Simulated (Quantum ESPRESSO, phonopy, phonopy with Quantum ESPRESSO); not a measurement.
# AlAs (F-43m): phonons against volume, part 8 of 8

Aim: how the vibrations of AlAs shift with volume, and the expansion that follows.

What experiment has found for this phase:
- heat capacity C_P per formula unit 45.8 J/mol/K and bulk modulus 77 GPa near room temperature (given in “High-Throughput Prediction of Finite-Temperature Properties using the Quasi-Harmonic Approximation”, 2016, arXiv:1603.06924)

Quantum ESPRESSO 7.5; DFT PBE, scalar-relativistic, plane waves, GBRV ultrasoft pseudopotentials.

So far. Step 24 (Lattice dynamics at this volume, V/V0 0.97): The time given is that of the 2 pw.x runs on displaced cells behind this step. Step 25 (Self-consistent run, V/V0 1.05): The run ends at a pressure of -2.95 GPa.

## Step 26: Zone-centre response

In a polar crystal the Born charges and ε∞ give the long-range dipole term that a finite supercell misses. They are those of this k-mesh and were not tested on a denser one; where the gap is small they converge slowly, and the LO modes with them.

Contents of ph.in:

```
phonons
&inputph
   prefix = 'x'
   outdir = './tmp'
   fildyn = 'x.dyn'
   tr2_ph = 1.0d-18
   epsil = .true.
/
0.000000000 0.000000000 0.000000000
```

Contents of scf.in:

```
&control
   calculation = 'scf'
   prefix = 'x'
   outdir = './tmp'
   pseudo_dir = './pseudo'
   tprnfor = .true.
   tstress = .true.
/
&system
   ibrav = 0
   nat = 2
   ntyp = 2
   ecutwfc = 40.0
   ecutrho = 240.0
   occupations = 'fixed'
   nbnd = 6
/
&electrons
   conv_thr = 1.0d-12
   mixing_beta = 0.7
   electron_maxstep = 100
/
ATOMIC_SPECIES
 Al     26.9815  Al.upf
 As     74.9216  As.upf
CELL_PARAMETERS angstrom
     0.000000000    2.913793971    2.913793971
     2.913793971    0.000000000    2.913793971
     2.913793971    2.913793971    0.000000000
ATOMIC_POSITIONS crystal
 Al     0.000000000   0.000000000   0.000000000
 As     0.250000000   0.250000000   0.250000000
K_POINTS automatic
 8 8 8 0 0 0
```

Run with:

```console
$ OMP_NUM_THREADS=1 mpirun -n 4 ph.x -nk 4 -in ph.in > ph.out
```

What it wrote:

```text
[banner, memory and clock lines left out]
Program PHONON v.7.5

     ./tmp/x.save/

     IMPORTANT: XC functional enforced from input :
     Exchange-correlation= PBE
                           (   1   4   3   4   0   0   0)
     Any further DFT definition will be discarded
     Please, verify this is what you really want

     G-vector sticks info

     Reading collected, re-writing distributed wavefunctions in ./tmp/

     Number and degeneracy of irreps per q-point
       N         xq(1)         xq(2)         xq(3)   N irreps
[...]
freq (    1) =       0.037363 [THz] =       1.246308 [cm-1]
     freq (    2) =       0.037363 [THz] =       1.246308 [cm-1]
     freq (    3) =       0.037363 [THz] =       1.246308 [cm-1]
     freq (    4) =       9.819199 [THz] =     327.533219 [cm-1]
     freq (    5) =       9.819199 [THz] =     327.533219 [cm-1]
     freq (    6) =       9.819199 [THz] =     327.533219 [cm-1]
 **************************************************************************

     Mode symmetry, T_d (-43m)  point group:

     freq (   1-   3) =          1.2  [cm-1]   --> T_2  G_15 P_4   I+R
     freq (   4-   6) =        327.5  [cm-1]   --> T_2  G_15 P_4   I+R
```

It took 20 s on 4 MPI ranks of Intel Xeon 6975P-C (Granite Rapids), shared host.

ε∞:

```
10.77  0.00  0.00
 0.00 10.77  0.00
 0.00  0.00 10.77
```

The Born charges sum to zero within 0.084 e; the rest is removed before use. Acoustic frequencies in this log differ from zero by the error of the sum rule, which ph.x does not impose.

## Step 27: A displaced supercell

One atom (for the harmonic constants) or a pair of atoms (for the cubic ones) is moved by a few hundredths of an ångström; the forces on all atoms give a column of force constants. The threshold is tight because the forces are small.

System of this step: AlAs. The cell holds 54 atoms: 27 Al and 27 As. Cell: a = 12.362 Å, b = 12.362 Å, c = 12.362 Å, α = 60.0°, β = 60.0°, γ = 60.0°. It derives from AlAs, repeated 3×3×3.

Contents of disp-00001.in:

```
&control
   calculation = 'scf'
   prefix = 'x'
   outdir = './tmp'
   pseudo_dir = './pseudo'
   tprnfor = .true.
   disk_io = 'none'
/
&system
   ibrav = 0
   nat = 54
   ntyp = 2
   ecutwfc = 40.0
   ecutrho = 240.0
   occupations = 'fixed'
   nbnd = 110
/
&electrons
   conv_thr = 1.0d-11
   mixing_beta = 0.7
   electron_maxstep = 100
/
ATOMIC_SPECIES
 Al     26.9815  Al.upf
 As     74.9216  As.upf
CELL_PARAMETERS angstrom
     0.000000000    8.741381912    8.741381912
     8.741381912    0.000000000    8.741381912
     8.741381912    8.741381912    0.000000000
ATOMIC_POSITIONS crystal
 Al     0.001617838   0.000000000   0.000000000
 Al     0.333333333   0.000000000   0.000000000
 Al     0.666666667   0.000000000   0.000000000
 Al     0.000000000   0.333333333   0.000000000
 Al     0.333333333   0.333333333   0.000000000
 Al     0.666666667   0.333333333   0.000000000
 Al     0.000000000   0.666666667   0.000000000
 Al     0.333333333   0.666666667   0.000000000
 Al     0.666666667   0.666666667   0.000000000
 Al     0.000000000   0.000000000   0.333333333
 Al     0.333333333   0.000000000   0.333333333
 Al     0.666666667   0.000000000   0.333333333
 Al     0.000000000   0.333333333   0.333333333
 Al     0.333333333   0.333333333   0.333333333
 Al     0.666666667   0.333333333   0.333333333
 Al     0.000000000   0.666666667   0.333333333
 Al     0.333333333   0.666666667   0.333333333
 Al     0.666666667   0.666666667   0.333333333
 Al     0.000000000   0.000000000   0.666666667
 Al     0.333333333   0.000000000   0.666666667
 Al     0.666666667   0.000000000   0.666666667
 Al     0.000000000   0.333333333   0.666666667
 Al     0.333333333   0.333333333   0.666666667
 Al     0.666666667   0.333333333   0.666666667
 Al     0.000000000   0.666666667   0.666666667
 Al     0.333333333   0.666666667   0.666666667
 Al     0.666666667   0.666666667   0.666666667
 As     0.083333333   0.083333333   0.083333333
 As     0.416666667   0.083333333   0.083333333
 As     0.750000000   0.083333333   0.083333333
 As     0.083333333   0.416666667   0.083333333
 As     0.416666667   0.416666667   0.083333333
 As     0.750000000   0.416666667   0.083333333
 As     0.083333333   0.750000000   0.083333333
 As     0.416666667   0.750000000   0.083333333
 As     0.750000000   0.750000000   0.083333333
 As     0.083333333   0.083333333   0.416666667
 As     0.416666667   0.083333333   0.416666667
 As     0.750000000   0.083333333   0.416666667
 As     0.083333333   0.416666667   0.416666667
 As     0.416666667   0.416666667   0.416666667
 As     0.750000000   0.416666667   0.416666667
 As     0.083333333   0.750000000   0.416666667
 As     0.416666667   0.750000000   0.416666667
 As     0.750000000   0.750000000   0.416666667
 As     0.083333333   0.083333333   0.750000000
 As     0.416666667   0.083333333   0.750000000
 As     0.750000000   0.083333333   0.750000000
 As     0.083333333   0.416666667   0.750000000
 As     0.416666667   0.416666667   0.750000000
 As     0.750000000   0.416666667   0.750000000
 As     0.083333333   0.750000000   0.750000000
 As     0.416666667   0.750000000   0.750000000
 As     0.750000000   0.750000000   0.750000000
K_POINTS automatic
 2 2 2 0 0 0
```

Run with:

```console
$ OMP_NUM_THREADS=1 mpirun -n 2 pw.x -nk 2 -in disp-00001.in > disp-00001.out
```

What it wrote:

```text
[banner, memory and clock lines left out]
Program PWSCF v.7.5

     Message from routine setup:
     using ibrav=0 with symmetry is DISCOURAGED, use correct ibrav instead

     G-vector sticks info

     bravais-lattice index     =            0
     lattice parameter (alat)  =      23.3611  a.u.
     unit-cell volume          =    9015.0239 (a.u.)^3
     number of atoms/cell      =           54
     number of atomic types    =            2
     number of electrons       =       216.00
[...]
atom    1 type  1   force =    -0.00015555   -0.00450184   -0.00450184
     atom    2 type  1   force =    -0.00014375    0.00029773    0.00029773
     atom    3 type  1   force =     0.00014810    0.00029335    0.00029335
[...]
atom   53 type  2   force =     0.00002272    0.00001239    0.00001239
     atom   54 type  2   force =    -0.00000001   -0.00001026   -0.00001026

     Total force =     0.007748     Total SCF correction =     0.000002
     Message from routine punch:
     Nothing written, as per user request (disk_io='none')
[key lines of the parts left out:]
!    total energy              =   -1270.31993596 Ry
convergence has been achieved in  21 iterations
```

The job ended after 18 min (2 MPI ranks).

## Step 28: Lattice dynamics at this volume, V/V0 1.05

This step: DFT PBE, scalar-relativistic, plane waves, GBRV ultrasoft pseudopotentials (phonopy with Quantum ESPRESSO 4.10.0 / 7.5).

Elapsed: 18 min, on 4 threads; 73 min of CPU time.

No mode is imaginary beyond numerical noise along the path. The highest zone-centre mode (no LO–TO term) moved by -5.5 % for a volume change of +5.0 %.

The time given is that of the 2 pw.x runs on displaced cells behind this step.

## Step 29: Mode Grüneisen parameters

This step: DFT PBE, scalar-relativistic, plane waves, GBRV ultrasoft pseudopotentials (phonopy 4.10.0).

Numbers from this step:

| Item | Value |
| --- | --- |
| share of modes with a negative Grüneisen parameter | 0.326 |

Mean Grüneisen, by row:

| T (K) | heat-capacity-weighted mean | root mean square |
| --- | --- | --- |
| 50 | -0.394 | 0.788 |
| 100 | 0.113 | 0.954 |
| 200 | 0.484 | 1.082 |
| 300 | 0.57 | 1.11 |
| 500 | 0.616 | 1.125 |
| 800 | 0.631 | 1.13 |

Mean mode Grueneisen parameter against wavenumber:

| wavenumber (cm⁻¹) | mean mode Grueneisen parameter |
| --- | --- |
| 6 | - |
| 32 | -0.392 |
| 57 | -0.6 |
| 96 | -0.752 |
| 121 | -0.13 |
| 147 | 0.976 |
| 172 | 0.975 |
| 210 | 1.01 |
| 236 | - |
| 261 | - |
| 287 | - |
| 325 | 1.47 |
| 351 | 1.15 |
| 376 | 1.03 |

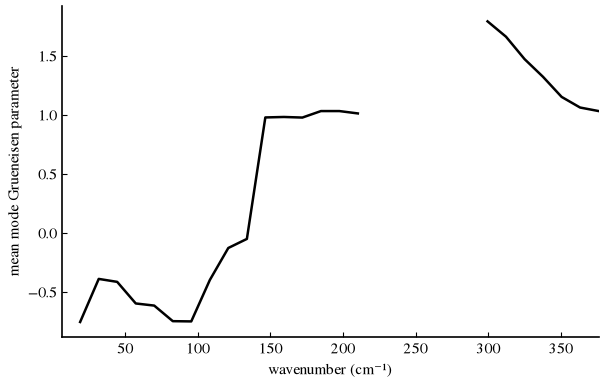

Mean mode Grueneisen parameter, plotted against wavenumber.

Volume series, by row:

| V/V0 | V (Å³/atom) | pressure (GPa) | E - E0 (meV/atom) | gap (eV) | zero-point energy (meV/atom) | lowest on the path (cm⁻¹) | highest at Gamma without the LO-TO term (cm⁻¹) |
| --- | --- | --- | --- | --- | --- | --- | --- |
| 0.97 | 22.85 | 2.193 | 4.789 | 1.443 | 43.91 | 0 | 359.1 |
| 0.985 | 23.21 | 1.055 | 1.186 | 1.469 | 43.24 | 0 | 352.9 |
| 1 | 23.56 | 0.004 | 0 | 1.494 | 42.57 | 0 | 346.8 |
| 1.015 | 23.91 | -0.965 | 1.043 | 1.518 | 41.91 | 0 | 340.9 |
| 1.03 | 24.27 | -1.86 | 4.138 | 1.51 | 41.27 | 0 | 335.1 |
| 1.05 | 24.74 | -2.946 | 11.19 | 1.366 | 40.42 | 0 | 327.8 |

The optical frequency at Gamma without the LO-TO term, mode 4 by V/V0:

| V/V0 | optical frequency at Gamma without the LO-TO term, mode 4 (cm⁻¹) |
| --- | --- |
| 0.9700 | 359 |
| 0.9850 | 353 |
| 1.0000 | 347 |
| 1.0150 | 341 |
| 1.0300 | 335 |
| 1.0500 | 328 |

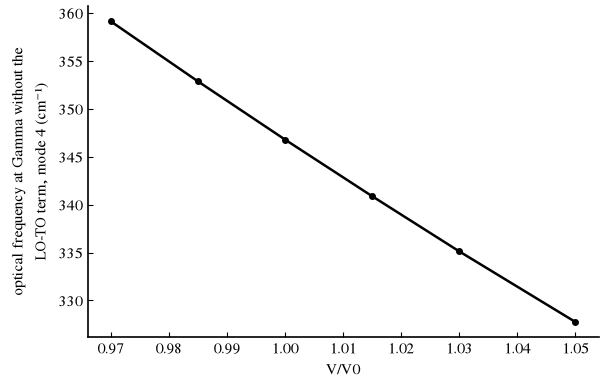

Optical frequency at Gamma without the LO-TO term, mode 4 against V/V0.

Grüneisen at points, by row:

| point | branch | frequency (cm⁻¹) | mode Grüneisen parameter |
| --- | --- | --- | --- |
| Γ | 4 | 346.8 | 1.15 |
| Γ | 6 | 380.6 | 1.06 |
| X | 1 | 97.5 | -1.28 |
| X | 3 | 210.3 | 1.1 |
| X | 4 | 305.4 | 1.8 |
| X | 6 | 371 | 0.97 |
| U | 1 | 98 | -1.08 |
| U | 2 | 130.8 | -0.42 |
| U | 3 | 194.8 | 1.18 |
| U | 4 | 310.7 | 1.63 |
| U | 5 | 314.4 | 1.66 |
| U | 6 | 352.2 | 1.13 |
| K | 1 | 98 | -1.08 |
| K | 2 | 130.8 | -0.42 |
| K | 3 | 194.8 | 1.18 |
| K | 4 | 310.7 | 1.63 |
| K | 5 | 314.4 | 1.66 |
| K | 6 | 352.2 | 1.13 |
| L | 1 | 75.3 | -1.21 |
| L | 3 | 206.4 | 0.87 |
| L | 4 | 329.9 | 1.42 |
| L | 6 | 349.3 | 1.16 |
| W | 1 | 117.4 | -0.58 |
| W | 2 | 122.9 | -0.45 |
| W | 3 | 190.3 | 1.21 |
| W | 4 | 307.6 | 1.77 |
| W | 5 | 332.7 | 1.55 |
| W | 6 | 333.7 | 1.09 |

## Step 30: Free-energy fit

Numbers from this step:

| Property | Result |
| --- | --- |
| volume expansion coefficient at 300 K | 14.35 1e-6/K |
| isothermal bulk modulus at 300 K | 64.49 GPa |
| C_P at 300 K | 22.27 J/mol-atom/K |
| Grüneisen parameter at 300 K | 0.595 |

Energy (each curve on its own zero) against volume; values in meV/atom:

| volume (Å³/atom) | static | F at 0 K | F at 300 K | F at 900 K |
| --- | --- | --- | --- | --- |
| 22.854 | 4.79 | 6.48 | 7.1 | 10.6 |
| 23.207 | 1.19 | 2.2 | 2.65 | 4.89 |
| 23.561 | 0 | 0.35 | 0.56 | 1.46 |
| 23.914 | 1.04 | 0.74 | 0.67 | 0.15 |
| 24.267 | 4.14 | 3.18 | 2.8 | 0.78 |
| 24.739 | 11.2 | 9.39 | 8.56 | 4.49 |

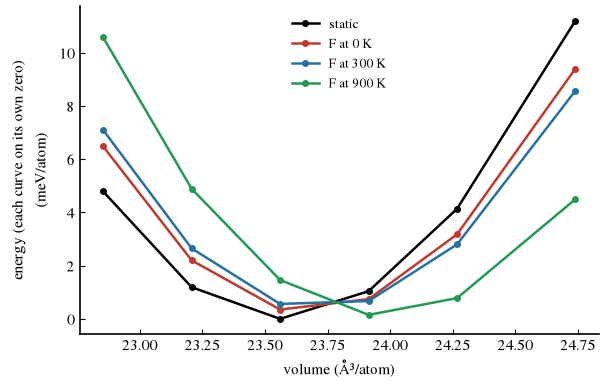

Energy (each curve on its own zero), plotted against volume.

Phonopy-qha, vinet fit of F(V) at each temperature; no electronic free energy. Qha vinet, by row:

| T (K) | fitted volume (Å³/atom) | alpha_V (1e-6/K) | B_T (GPa) | C_P (J/mol-atom/K) | Grueneisen |
| --- | --- | --- | --- | --- | --- |
| 100 | 23.67 | 1.89 | 65.97 | 11.99 | 0.148 |
| 150 | 23.68 | 7.04 | 65.65 | 16.69 | 0.3951 |
| 200 | 23.69 | 10.62 | 65.28 | 19.53 | 0.5069 |
| 250 | 23.7 | 12.87 | 64.89 | 21.22 | 0.5632 |
| 300 | 23.72 | 14.35 | 64.49 | 22.27 | 0.5954 |
| 350 | 23.74 | 15.38 | 64.08 | 22.96 | 0.6158 |
| 400 | 23.75 | 16.13 | 63.68 | 23.44 | 0.6299 |
| 450 | 23.77 | 16.72 | 63.28 | 23.78 | 0.6403 |
| 500 | 23.79 | 17.19 | 62.88 | 24.03 | 0.6484 |
| 550 | 23.82 | 17.59 | 62.49 | 24.23 | 0.655 |
| 600 | 23.84 | 17.94 | 62.1 | 24.39 | 0.6605 |
| 650 | 23.86 | 18.25 | 61.71 | 24.51 | 0.6654 |
| 700 | 23.88 | 18.53 | 61.33 | 24.62 | 0.6697 |
| 750 | 23.9 | 18.79 | 60.95 | 24.71 | 0.6736 |
| 800 | 23.92 | 19.03 | 60.58 | 24.78 | 0.6773 |
| 850 | 23.95 | 19.26 | 60.22 | 24.85 | 0.6806 |

The volume expansion coefficient, phonopy-qha, Vinet by temperature:

| temperature (K) | volume expansion coefficient, phonopy-qha, Vinet (1e-6/K) |
| --- | --- |
| 75 | -0.55 |
| 125 | 4.62 |
| 200 | 10.6 |
| 250 | 12.9 |
| 325 | 14.9 |
| 375 | 15.8 |
| 450 | 16.7 |
| 500 | 17.2 |
| 575 | 17.8 |
| 625 | 18.1 |
| 700 | 18.5 |
| 750 | 18.8 |
| 825 | 19.1 |
| 875 | 19.4 |

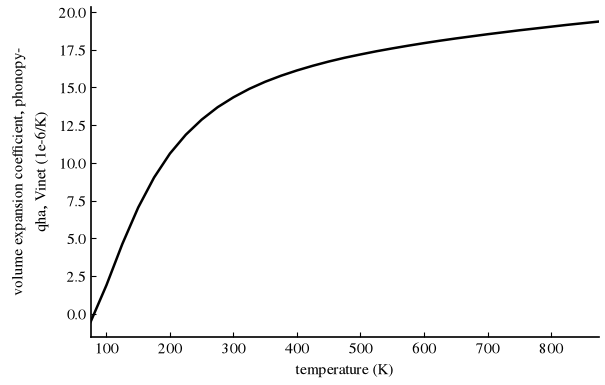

Volume expansion coefficient, phonopy-qha, Vinet against temperature.

The fit gives a volume expansion of 14.3 × 10⁻⁶/K at 300 K.

## Step 31: What came out

```
volume expansion coefficient at 300 K  : 14.35 1e-6/K
isothermal bulk modulus at 300 K       : 64.49 GPa
C_P at 300 K                           : 22.27 J/mol-atom/K
Grüneisen parameter at 300 K           : 0.595
mean mode Grüneisen parameter at 300 K : 0.57
```

In words: Near room temperature AlAs expands by 14.3 × 10⁻⁶/K in volume by PBE, with C_P = 22.3 J/(mol K) per mole of atoms and B_T = 64.5 GPa. C_P at room temperature is 89 % of the classical 3R an atom, so the stiffest modes are still partly frozen out. A measured bulk modulus near room temperature is 77 GPa (arXiv:1603.06924); the calculated 64.5 GPa differs by -16 %. The table does not say whether its value is isothermal or adiabatic. A measured heat capacity per formula unit near room temperature is 45.8 J/mol/K (arXiv:1603.06924); the calculated 44.5 J/mol/K differs by -3 %. The heat-capacity-weighted Grüneisen parameter goes from -0.394 at 50 K to 0.631 at 800 K; 33 % of the modes stiffen on expansion. Weighting γ by the density of states and each mode's heat capacity at 300 K, the lowest third of the frequency range (cuts at 130 and 260 cm⁻¹) pulls the cell inward, while the rest pushes it outward. Among the labelled points γ is largest for branch 4 at X (305 cm⁻¹, 1.8) and most negative for branch 1 at X (97.5 cm⁻¹, -1.3). The supercell is 10 Å across at its narrowest and was not tested against a larger one: only its own wavevectors are exact, and acoustic branches between them, with the entropy at low temperature, can be off.

[Logs are printed without paths, hosts, clocks, repeated set-up lines and the standing remarks that a program may print on its own settings, such as how far it seeks lower states.]

[Hosts, paths, dates, database ids (printed as entryN), source tags and the programs' standing remarks are cut or masked in the printed files.]

[A step with changed settings may run another functional than the one named; its input shows which.]

[Of the runs on displaced cells, only some may be shown.]
